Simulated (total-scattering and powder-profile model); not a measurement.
# Distances between atoms in CdI₂: the function G(r)

CdI₂ (space group P3̄m1, No. 164); a = 4.289 Å and c = 21.847 Å (computed by DFT). G(r) = 4πr(ρ(r) − ρ₀) was simulated for X-rays from the atoms' positions and thermal motion, cut at Q = 22 Å⁻¹ as a measurement would be.

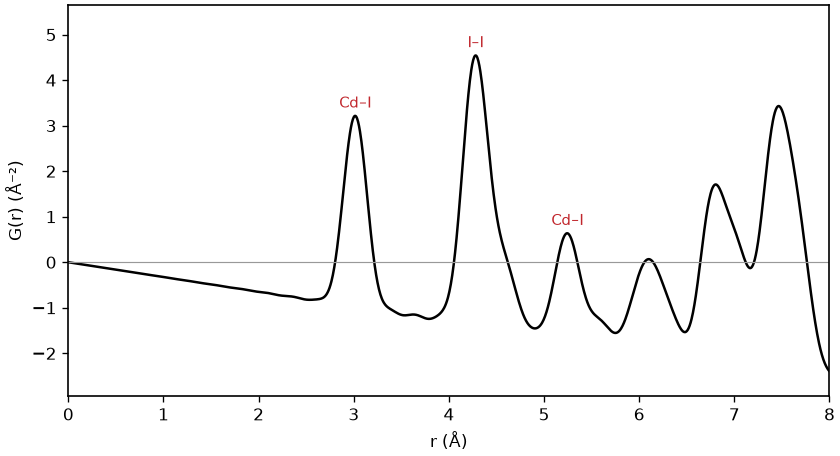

The first peak, at 3.01 Å, comes from Cd–I pairs: in the structure Cd has on average six I neighbours at 3.01 Å. Next come I–I pairs at 4.24 to 4.29 Å and Cd–Cd pairs at 4.29 Å. Below the first distance there are no pairs, so G(r) falls along −4πρ₀r, here with ρ₀ = 0.026 atoms/Å³; the ripples on that line and between the peaks come from the cut at Q = 22 Å⁻¹.
